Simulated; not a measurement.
# Preparing LaBr3 (P6_3/m) as a host crystal, part 3 of 3

Before any defect goes in: LaBr3 (P6_3/m) at rest, and how it screens a charge.

Plane-wave PAW DFPT, PBEsol; dielectric tensors, Born charges and zone-centre modes of the host (the session's first sound run).

So far. Step 2 (Dielectric tensors of the host): The principal values of the electronic dielectric tensor are 4.49, 4.49 and 4.95. The principal values of the static dielectric tensor are 8.78, 8.78 and 11.40.

### Step 4. Defect free supercell relaxed from displaced atoms

This step: plane-wave PAW DFT, PBEsol; relaxation of the defect-free supercell from random displacements, a test of the host's stability.

The input, pristine.rattled/input.yaml:

```yaml
crystal:
  lattice:
    - [-3.9704981651, 6.8771044963, 4.4392307723]
    - [7.9409962808, 2.85e-08, 4.4392307723]
    - [7.9409962315, 13.7542090495, 0.0]
  atoms:
    - { symbol: La, position: [0.2083333333, 0.5416666667, 0.0625] }
    - { symbol: La, position: [0.7083333333, 0.0416666667, 0.3125] }
    - { symbol: La, position: [0.2916666667, 0.9583333333, 0.1875] }
    - { symbol: La, position: [0.7916666667, 0.4583333333, 0.4375] }
    - { symbol: Br, position: [0.4180905037, 0.3319094963, 0.1409583066] }
    - { symbol: Br, position: [0.9180905037, 0.8319094963, 0.3909583066] }
    - { symbol: Br, position: [0.4750035584, 0.7749964416, 0.0694112756] }
    - { symbol: Br, position: [0.9750035584, 0.2749964416, 0.3194112756] }
    - { symbol: Br, position: [0.0819094963, 0.1680905037, 0.1090416934] }
    - { symbol: Br, position: [0.5819094963, 0.6680905037, 0.3590416934] }
    - { symbol: Br, position: [0.0249964416, 0.7250035584, 0.1805887244] }
    - { symbol: Br, position: [0.5249964416, 0.2250035584, 0.4305887244] }
    - { symbol: Br, position: [0.1819130547, 0.5680869453, 0.365952969] }
    - { symbol: Br, position: [0.6819130547, 0.0680869453, 0.115952969] }
    - { symbol: Br, position: [0.3180869453, 0.9319130547, 0.384047031] }
    - { symbol: Br, position: [0.8180869453, 0.4319130547, 0.134047031] }
    - { symbol: La, position: [0.2083333333, 0.5416666667, 0.5625] }
    - { symbol: La, position: [0.7083333333, 0.0416666667, 0.8125] }
    - { symbol: La, position: [0.2916666667, 0.9583333333, 0.6875] }
    - { symbol: La, position: [0.7916666667, 0.4583333333, 0.9375] }
    - { symbol: Br, position: [0.4180905037, 0.3319094963, 0.6409583066] }
    - { symbol: Br, position: [0.9180905037, 0.8319094963, 0.8909583066] }
    - { symbol: Br, position: [0.4750035584, 0.7749964416, 0.5694112756] }
    - { symbol: Br, position: [0.9750035584, 0.2749964416, 0.8194112756] }
    - { symbol: Br, position: [0.0819094963, 0.1680905037, 0.6090416934] }
    - { symbol: Br, position: [0.5819094963, 0.6680905037, 0.8590416934] }
    - { symbol: Br, position: [0.0249964416, 0.7250035584, 0.6805887244] }
    - { symbol: Br, position: [0.5249964416, 0.2250035584, 0.9305887244] }
    - { symbol: Br, position: [0.1819130547, 0.5680869453, 0.865952969] }
    - { symbol: Br, position: [0.6819130547, 0.0680869453, 0.615952969] }
    - { symbol: Br, position: [0.3180869453, 0.9319130547, 0.884047031] }
    - { symbol: Br, position: [0.8180869453, 0.4319130547, 0.634047031] }
basis:
  ecutwfc: 420
  xc_grid: 2
hamiltonian:
  xc: pbesol
kpoints:
  mp_grid: { grid: [1, 1, 1] }
scf:
  occupations: { method: fermi_dirac, width: 0.01 }
  max_iter: 100
  lower_state_search: "off"
output:
  forces: true
relax:
  f_tol: 0.015
  max_steps: 120
  random_displacement: { amplitude: 0.06, seed: 1440 }
checkpoint:
  write: "../pristine.rattled.run"
  compress: false
  write_wavefunctions: false
  write_every: 100000
```

Command:

```console
> dft run input.yaml --threads 8 --pin off --max-ram 17899MiB --backend cpu --events-out ev --progress --plain --runs-dir out
```

Numbers of over 12 decimals in the logs are rounded to 6 here.

Log:

```text
[...]
Crystal: 32 atoms, lattice volume = 969.724 Å³
Basis set: ecut = 420 eV, 18925 PW (Γ), exchange–correlation on 128×128×216 points (8 copies of the dense FFT grid, shifted against one another)
Bands: 160, of which v1, the nominal top of the filled ones, is band 128 counted from 1 (127 counted from 0)
Symmetry: 1 space group operations
k-points: 1
[...]
SCF iter   1: F=—  HF=-115029.773492 eV  |F-HF|=—  |Δ(HF+E_count)|=         —  Δρ=3.37e-3  dr2=1.05e-1  ethr=1.77e-3  ⟨swp⟩=7.0  Hψ=686  notcnv=0
[...]
SCF iter   6: F=-115029.807575 eV  HF=-115029.807575 eV  |F-HF|=5.52e-7  |Δ(HF+E_count)|=   5.54e-6  Δρ=8.34e-6  dr2=1.71e-6  ethr=2.20e-9  ⟨swp⟩=5.0  Hψ=553  notcnv=0
SCF 1 converged in 6 iterations: F = -115029.807575 eV  dr2 = 1.71e-6
[...]
relax step   1: F+E_penalty+E_count = -115029.80757543 eV  Δ(F+E_penalty+E_count) = +0.000e0 eV  max|allowed force component| = 6.965e-1 eV/Å  Δτ_max = 0.0000 Å  (6 SCF iters, dr2 threshold 5.63e-6 eV, accepted)
[...]
relax step   2: F+E_penalty+E_count = -115030.08609156 eV  Δ(F+E_penalty+E_count) = -2.785e-1 eV  max|allowed force component| = 4.914e-1 eV/Å  Δτ_max = 0.1914 Å  (5 SCF iters, dr2 threshold 3.03e-5 eV, accepted)
relax step   3: F+E_penalty+E_count = -115030.18272192 eV  Δ(F+E_penalty+E_count) = -9.663e-2 eV  max|allowed force component| = 6.777e-2 eV/Å  Δτ_max = 0.0675 Å  (5 SCF iters, dr2 threshold 1.51e-5 eV, accepted)
relax step   4: F+E_penalty+E_count = -115030.17905297 eV  Δ(F+E_penalty+E_count) = +3.669e-3 eV  max|allowed force component| = 7.185e-2 eV/Å  Δτ_max = 0.0307 Å  (6 SCF iters, dr2 threshold 2.87e-7 eV, rejected (line search))
SCF iter   1: F=—  HF=-115030.190677 eV  |F-HF|=—  |Δ(HF+E_count)|=         —  Δρ=8.40e-4  dr2=1.34e-2  ethr=5.21e-5  ⟨swp⟩=5.0  Hψ=464  notcnv=0
[...]
SCF iter   6: F=-115030.186253 eV  HF=-115030.186253 eV  |F-HF|=3.27e-9  |Δ(HF+E_count)|=   1.21e-7  Δρ=1.33e-6  dr2=3.49e-8  ethr=3.91e-11  ⟨swp⟩=5.0  Hψ=576  notcnv=0
SCF 5 converged in 6 iterations: F = -115030.186253 eV  dr2 = 3.49e-8
relax step   5: F+E_penalty+E_count = -115030.18625343 eV  Δ(F+E_penalty+E_count) = -3.532e-3 eV  max|allowed force component| = 1.456e-2 eV/Å  Δτ_max = 0.0146 Å  (6 SCF iters, accepted)
SCF converged after 6 iterations
Free energy (F): -115030.186253 eV
[...]
Internal energy: -115030.186253 eV  (E = F + TS)
E sigma→0 (E₀):  -115030.186253 eV
Fermi energy:    6.332251 eV
[...]
--- Forces (eV/Å), atoms counted from 1 ---
  atom   1  La    -0.00678612    -0.00797918     0.00873771
  atom   2  La    -0.00464734     0.00270541    -0.00851284
  atom   3  La    -0.00450220     0.00203232     0.00136429
  atom   4  La     0.00165613    -0.00155041    -0.00016167
  atom   5  Br    -0.00264262    -0.00038732    -0.00543666
  atom   6  Br     0.00208108    -0.00342087    -0.00173577
  atom   7  Br     0.00746076     0.00192399    -0.00190796
  atom   8  Br     0.00012806     0.00289461    -0.00056381
  atom   9  Br     0.00443981     0.00037798     0.00171435
  atom  10  Br     0.00666855     0.00007346    -0.00303891
  atom  11  Br    -0.00134487     0.00362850    -0.00317783
  atom  12  Br    -0.00125521    -0.00309904     0.00283956
  atom  13  Br    -0.00067875     0.00003410     0.00087993
  atom  14  Br     0.00056627     0.00146964    -0.00444140
  atom  15  Br     0.00221710    -0.00066046    -0.00120131
  atom  16  Br    -0.00113841    -0.00665243    -0.00383946
  atom  17  La    -0.00121469    -0.00283987     0.01220608
  atom  18  La     0.00472657    -0.00069645    -0.00782002
  atom  19  La     0.00989046     0.00290512    -0.00834967
  atom  20  La    -0.00449328     0.01455568     0.01161262
  atom  21  Br    -0.00334829    -0.00107912     0.00522328
  atom  22  Br    -0.00323788    -0.00281401     0.00328541
  atom  23  Br     0.00204078    -0.00119853     0.00461737
  atom  24  Br     0.00388243    -0.00019122    -0.00234368
  atom  25  Br    -0.00246617     0.00407862     0.00162319
  atom  26  Br     0.00693738    -0.00057344    -0.00427640
  atom  27  Br    -0.00568064    -0.00301904    -0.00333695
  atom  28  Br    -0.00600772    -0.00372350     0.00111656
  atom  29  Br     0.00180410     0.00071434     0.00406660
  atom  30  Br    -0.00008793     0.00002349     0.00579008
  atom  31  Br    -0.00332481     0.00259518    -0.00231511
  atom  32  Br    -0.00164643    -0.00012102    -0.00261511
  max |Σ_I F_I| component: 6.54e-6 eV/Å
--- Relaxed structure (5 steps of the walk, 4 accepted, 0 SCFs on fresh bases) ---
  F+E_penalty+E_count = -115030.18625343 eV   max|allowed force component| = 1.456e-2 eV/Å
  atoms:
    - { symbol: La, position: [0.215526, 0.550211, 0.058740] }
    - { symbol: La, position: [0.715786, 0.050404, 0.308511] }
    - { symbol: La, position: [0.282040, 0.948290, 0.192876] }
    - { symbol: La, position: [0.781896, 0.448228, 0.442899] }
    - { symbol: Br, position: [0.414338, 0.327774, 0.142377] }
    - { symbol: Br, position: [0.914586, 0.827611, 0.392285] }
    - { symbol: Br, position: [0.477997, 0.779115, 0.068145] }
    - { symbol: Br, position: [0.977590, 0.279075, 0.318386] }
    - { symbol: Br, position: [0.083328, 0.170848, 0.109229] }
    - { symbol: Br, position: [0.583588, 0.670829, 0.359060] }
    - { symbol: Br, position: [0.020171, 0.719715, 0.183003] }
    - { symbol: Br, position: [0.519808, 0.219093, 0.433284] }
    - { symbol: Br, position: [0.178959, 0.564406, 0.367574] }
    - { symbol: Br, position: [0.679268, 0.064915, 0.117366] }
    - { symbol: Br, position: [0.318909, 0.933770, 0.383818] }
    - { symbol: Br, position: [0.818748, 0.434138, 0.133963] }
    - { symbol: La, position: [0.215505, 0.549749, 0.558697] }
    - { symbol: La, position: [0.715825, 0.050226, 0.808455] }
    - { symbol: La, position: [0.282125, 0.947786, 0.692808] }
    - { symbol: La, position: [0.781403, 0.448380, 0.942772] }
    - { symbol: Br, position: [0.413940, 0.327022, 0.642445] }
    - { symbol: Br, position: [0.914342, 0.827474, 0.892269] }
    - { symbol: Br, position: [0.477616, 0.778470, 0.568411] }
    - { symbol: Br, position: [0.977586, 0.278956, 0.818273] }
    - { symbol: Br, position: [0.083061, 0.170764, 0.609065] }
    - { symbol: Br, position: [0.583307, 0.670915, 0.858977] }
    - { symbol: Br, position: [0.020026, 0.719528, 0.683020] }
    - { symbol: Br, position: [0.519608, 0.219367, 0.933226] }
    - { symbol: Br, position: [0.178443, 0.563946, 0.867828] }
    - { symbol: Br, position: [0.678856, 0.064254, 0.617592] }
    - { symbol: Br, position: [0.318693, 0.933974, 0.883781] }
    - { symbol: Br, position: [0.818519, 0.434046, 0.633862] }
```

Run time: 9.9 s. Hardware: 8 threads of Arm Neoverse V1, shared host; peak memory 0.94 GiB; 69 s of CPU time.

Relaxation path:

```
step  energy less that of the first step (eV)  largest force component (eV/Å)
   1                                   0.0000                          0.6965
   2                                  -0.2785                          0.4914
   3                                  -0.3751                          0.0678
   4                                  -0.3715                          0.0718
   5                                  -0.3787                          0.0146
```

Relaxation step 4 was tried and not accepted.

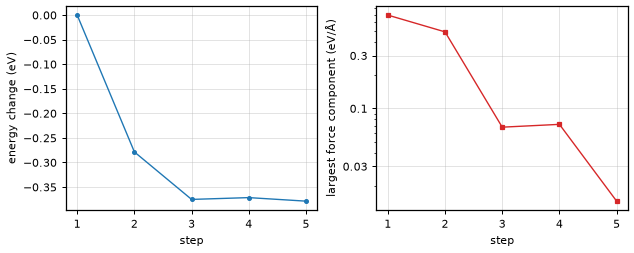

Energy and largest force along the relaxation.

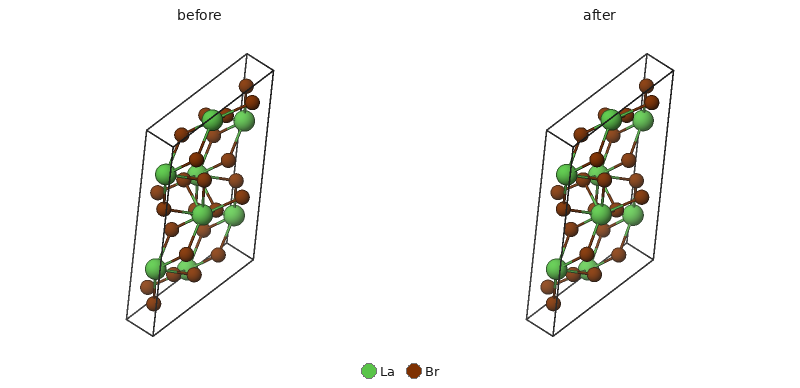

Before and after, at one scale.

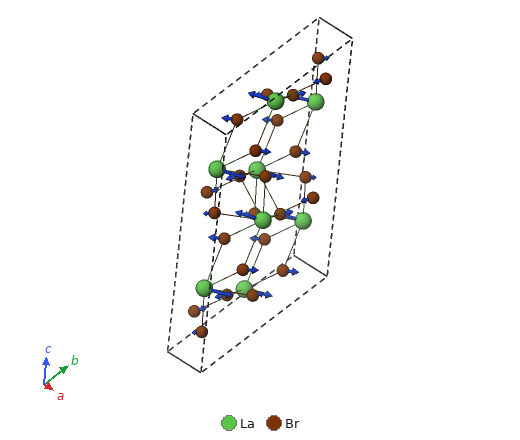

Displacements in the relaxation from the typed sites, exaggerated, the mean shift taken out; the longest in the cell stands for 0.08 Å.

The atoms that moved most (Å, from the sites as typed, ahead of the random displacement, the mean shift of all atoms taken out):

```
atom      dx      dy      dz  length
 La2   0.004  -0.005   0.081   0.081
La20   0.000   0.000  -0.081   0.081
La19  -0.008   0.006  -0.080   0.081
La18   0.002  -0.006   0.080   0.081
 La4  -0.002   0.005  -0.079   0.079
 La1   0.006  -0.004   0.079   0.079
 La3  -0.003   0.006  -0.078   0.079
La17   0.002  -0.005   0.077   0.077
```

The relaxed structure:

```xyz
32
Lattice="-3.9705 6.8771 4.4392 7.9410 0.0000 4.4392 7.9410 13.7542 0.0000" Properties=species:S:1:pos:R:3 pbc="T T T"
La    3.9799    2.2901    3.3993
La    0.0081    9.1659    3.4013
La    7.9422    4.5925    5.4617
La    3.9719   11.4689    5.4608
Br    2.0883    4.8077    3.2944
Br    6.0558   11.6853    7.7340
Br    4.8302    4.2245    5.5806
Br    0.8629   11.1021    5.5786
Br    1.8932    2.0754    1.1283
Br    5.8612    8.9520    5.5686
Br    7.0884    2.6558    3.2845
Br    3.1166    9.5342    3.2802
Br    6.6903    6.2864    3.3000
Br   -1.2495    6.2857    3.3036
Br    9.1967    7.4723    5.5609
Br    1.2604    7.4732    5.5618
La    7.9465    9.1665    3.3971
La    3.9766   16.0425    3.4007
La   11.9078   11.4692    5.4599
La    7.9446   18.3409    5.4593
Br    6.0550   11.6830    3.2893
Br   10.0261   18.5605    7.7323
Br    8.7992   11.1027    5.5761
Br    4.8316   17.9777    5.5781
Br    5.8628    8.9484    1.1268
Br    9.8328   15.8260    5.5678
Br   11.0581    9.5321    3.2830
Br    7.0896   16.4092    3.2805
Br   10.6612   13.1635    3.2956
Br    2.7191   13.1630    3.2988
Br   13.1694   14.3474    5.5609
Br    5.2303   14.3473    5.5604
```

The relaxation ends 12 meV an atom lower than the displaced start, with a largest force component of 0.015 eV/Å.

### Step 5. Host on a dense mesh

This step: plane-wave PAW DFT, PBEsol; single point of the defect-free host, a test of the k-point sampling.

System of this step: LaBr3 (P6_3/m). It takes space group P6_3/m (No. 176, hexagonal). The conventional cell has a = 7.941 Å, b = 7.941 Å, c = 4.439 Å, α = 90.00°, β = 90.00°, γ = 120.00°. Nearest to La lie 9 Br at 3.06 to 3.14 Å. Nearest to Br lie 3 La at 3.06 to 3.14 Å. Farther neighbours and most contacts between anions are not listed.

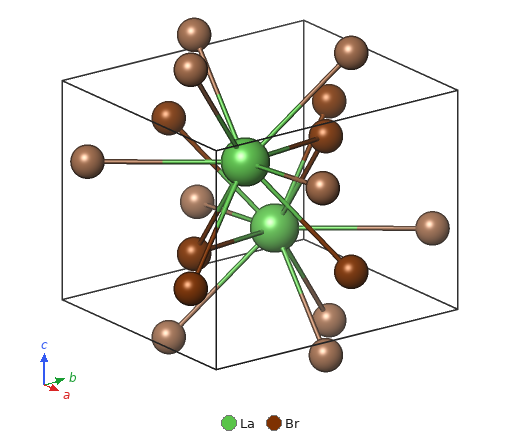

The cell of this step (lanthanum green, bromine brown). Some periodic images of atoms are drawn too.

The input, dense/input.yaml:

```yaml
crystal:
  lattice:
    - [7.9409962808, 2.85e-08, 0.0]
    - [-3.9704981651, 6.8771044963, 0.0]
    - [0.0, 0.0, 4.4392307723]
  atoms:
    - { symbol: La, position: [0.6666666667, 0.3333333333, 0.75] }
    - { symbol: La, position: [0.3333333333, 0.6666666667, 0.25] }
    - { symbol: Br, position: [0.6138261095, 0.7000071168, 0.75] }
    - { symbol: Br, position: [0.9138189927, 0.6138261095, 0.25] }
    - { symbol: Br, position: [0.3861738905, 0.2999928832, 0.25] }
    - { symbol: Br, position: [0.0861810073, 0.3861738905, 0.75] }
    - { symbol: Br, position: [0.2999928832, 0.9138189927, 0.75] }
    - { symbol: Br, position: [0.7000071168, 0.0861810073, 0.25] }
basis:
  ecutwfc: 420
  xc_grid: 2
hamiltonian:
  xc: pbesol
kpoints:
  mp_grid: { grid: [4, 4, 6] }
scf:
  occupations: { method: fermi_dirac, width: 0.01 }
  max_iter: 100
  lower_state_search: "off"
checkpoint:
  write: "../dense.run"
  compress: false
  write_wavefunctions: false
  write_every: 100000
```

Log:

```text
[...]
Crystal: 8 atoms, lattice volume = 242.431 Å³
Basis set: ecut = 420 eV, 4737 PW (Γ), exchange–correlation on 108×108×60 points (8 copies of the dense FFT grid, shifted against one another)
Bands: 40, of which v1, the nominal top of the filled ones, is band 32 counted from 1 (31 counted from 0)
Symmetry: 12 space group operations
[...]
k-points: 16 of 96
[...]
SCF iter   1: F=—  HF=-28757.659166 eV  |F-HF|=—  |Δ(HF+E_count)|=         —  Δρ=3.50e-3  dr2=3.15e-2  ethr=1.77e-3  ⟨swp⟩=7.5  Hψ=2961  notcnv=0
[...]
SCF iter   6: F=-28757.665632 eV  HF=-28757.665632 eV  |F-HF|=5.55e-8  |Δ(HF+E_count)|=   1.02e-6  Δρ=3.01e-6  dr2=3.84e-8  ethr=1.56e-10  ⟨swp⟩=3.2  Hψ=1699  notcnv=0
SCF 1 converged in 6 iterations: F = -28757.665632 eV  dr2 = 3.84e-8
[...]
SCF converged after 6 iterations
Free energy (F): -28757.665632 eV
[...]
Internal energy: -28757.665632 eV  (E = F + TS)
E sigma→0 (E₀):  -28757.665632 eV
Fermi energy:    6.318789 eV
[...]
```

It took 1.3 s on 8 threads; peak memory 0.86 GiB; 8.3 s of CPU time.

### Step 6. Defect free supercell at the zone centre

System of this step: LaBr3 (P6_3/m). It takes space group P6_3/m (No. 176, hexagonal). The conventional cell has a = 7.941 Å, b = 7.941 Å, c = 4.439 Å, α = 90.00°, β = 90.00°, γ = 120.00°. La has 9 Br at 3.06 to 3.14 Å nearest. Nearest to Br lie 3 La at 3.06 to 3.14 Å. Br has 3 La at 3.06 to 3.14 Å nearest. Farther neighbours and most contacts between anions are not listed.

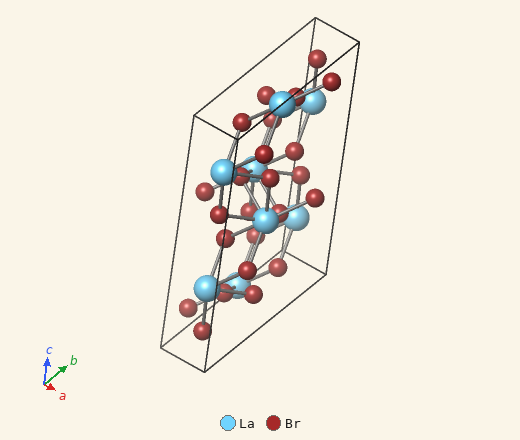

The cell of this step (lanthanum blue, bromine red).

pristine.sampling_gamma/input.yaml, as its differences from pristine.rattled/input.yaml of step 4:

```diff
@@ -49,10 +49,4 @@
   lower_state_search: "off"
-output:
-  forces: true
-relax:
-  f_tol: 0.015
-  max_steps: 120
-  random_displacement: { amplitude: 0.06, seed: 1440 }
 checkpoint:
-  write: "../pristine.rattled.run"
+  write: "../pristine.sampling_gamma.run"
   compress: false
```

Log:

```text
[...]
Crystal: 32 atoms, lattice volume = 969.724 Å³
Basis set: ecut = 420 eV, 18925 PW (Γ), exchange–correlation on 128×128×216 points (8 copies of the dense FFT grid, shifted against one another)
Bands: 160, of which v1, the nominal top of the filled ones, is band 128 counted from 1 (127 counted from 0)
Symmetry: 8 space group operations
[...]
k-points: 1
[...]
SCF iter   1: F=—  HF=-115030.045194 eV  |F-HF|=—  |Δ(HF+E_count)|=         —  Δρ=3.38e-3  dr2=1.06e-1  ethr=1.77e-3  ⟨swp⟩=8.0  Hψ=728  notcnv=0
[...]
SCF iter   8: F=-115030.078351 eV  HF=-115030.078351 eV  |F-HF|=1.42e-8  |Δ(HF+E_count)|=   2.37e-7  Δρ=6.46e-7  dr2=5.91e-9  ethr=3.91e-11  ⟨swp⟩=3.0  Hψ=352  notcnv=0
SCF 1 converged in 8 iterations: F = -115030.078351 eV  dr2 = 5.91e-9
[...]
SCF converged after 8 iterations
Free energy (F): -115030.078351 eV
[...]
Internal energy: -115030.078351 eV  (E = F + TS)
E sigma→0 (E₀):  -115030.078351 eV
Fermi energy:    6.327813 eV
[...]
```

Elapsed: 2.2 s, on 8 threads; peak memory 0.94 GiB; 15 s of CPU time.

### Step 7. Defect free supercell at the quarter point

The supercell is run at one point off the zone centre, to see how far that sampling misses the dense mesh.

pristine.sampling_quarter/input.yaml, as its differences from pristine.sampling_gamma/input.yaml of step 6:

```diff
@@ -44,3 +44,3 @@
 kpoints:
-  mp_grid: { grid: [1, 1, 1] }
+  mp_grid: { grid: [1, 1, 1], shift: [0.25, 0.25, 0.25] }
 scf:
@@ -50,3 +50,3 @@
 checkpoint:
-  write: "../pristine.sampling_gamma.run"
+  write: "../pristine.sampling_quarter.run"
   compress: false
```

Log:

```text
[...]
Crystal: 32 atoms, lattice volume = 969.724 Å³
Basis set: ecut = 420 eV, 18925 PW (Γ), exchange–correlation on 128×128×216 points (8 copies of the dense FFT grid, shifted against one another)
Bands: 160, of which v1, the nominal top of the filled ones, is band 128 counted from 1 (127 counted from 0)
Symmetry: 8 space group operations
[...]
k-points: 1
[...]
SCF iter   1: F=—  HF=-115030.619523 eV  |F-HF|=—  |Δ(HF+E_count)|=         —  Δρ=3.55e-3  dr2=1.36e-1  ethr=1.77e-3  ⟨swp⟩=7.0  Hψ=763  notcnv=0
[...]
SCF iter   7: F=-115030.640978 eV  HF=-115030.640978 eV  |F-HF|=3.25e-8  |Δ(HF+E_count)|=   2.49e-7  Δρ=7.32e-7  dr2=1.44e-8  ethr=3.91e-11  ⟨swp⟩=3.0  Hψ=404  notcnv=0
SCF 1 converged in 7 iterations: F = -115030.640978 eV  dr2 = 1.44e-8
[...]
SCF converged after 7 iterations
Free energy (F): -115030.640978 eV
[...]
Internal energy: -115030.640978 eV  (E = F + TS)
E sigma→0 (E₀):  -115030.640978 eV
Fermi energy:    6.249419 eV
[...]
```

Elapsed: 2.5 s, on 8 threads; peak memory 1.3 GiB.

### Step 8. Summary of results

* electronic dielectric constant: principal values (4.49, 4.49, 4.95)
* static dielectric constant: principal values (8.78, 8.78, 11.40)
* gap on the k-mesh of the response run (PBEsol): 3.13 eV
* supercell relaxed in its symmetry less the displaced and relaxed one: 0.000 eV
* energy an atom at the zone centre alone less that on the dense mesh: 0.018 eV
* energy an atom at one point at (¼, ¼, ¼) less that on the dense mesh: 0.001 eV

What this shows: Step 3: From the first step to the last the energy fell by 0.108 eV, and the largest move was 0.08 Å (La19 and 7 other atoms alike). Judged within 0.08 Å, the space group went from P6_3/m to P-3. Step 4: The energy fell by 0.379 eV from the randomly displaced start; against the sites as typed, La2 ends farthest off, by 0.08 Å, once the mean shift is taken out. The displaced cell ends within 0.01 eV of the symmetric one relaxed in its symmetry; both have left the space group of the host as typed, so the structure that they share lies below it at these k-points. The k-mesh can miss the band edges, so this gap is an upper bound at this level. All at zero temperature.

[Logs are printed without paths, hosts, clocks, repeated set-up lines and the standing remarks that a program may print on its own settings, such as how far it seeks lower states.]

[Hosts, paths, dates, database ids (printed as entryN), source tags and the programs' standing remarks are cut or masked in the printed files.]

[Runs of the host that timed out are not shown.]

[For some hosts the program warned that the k-mesh of the response run may be too coarse for force constants and the static dielectric constant; such warnings are not always shown.]
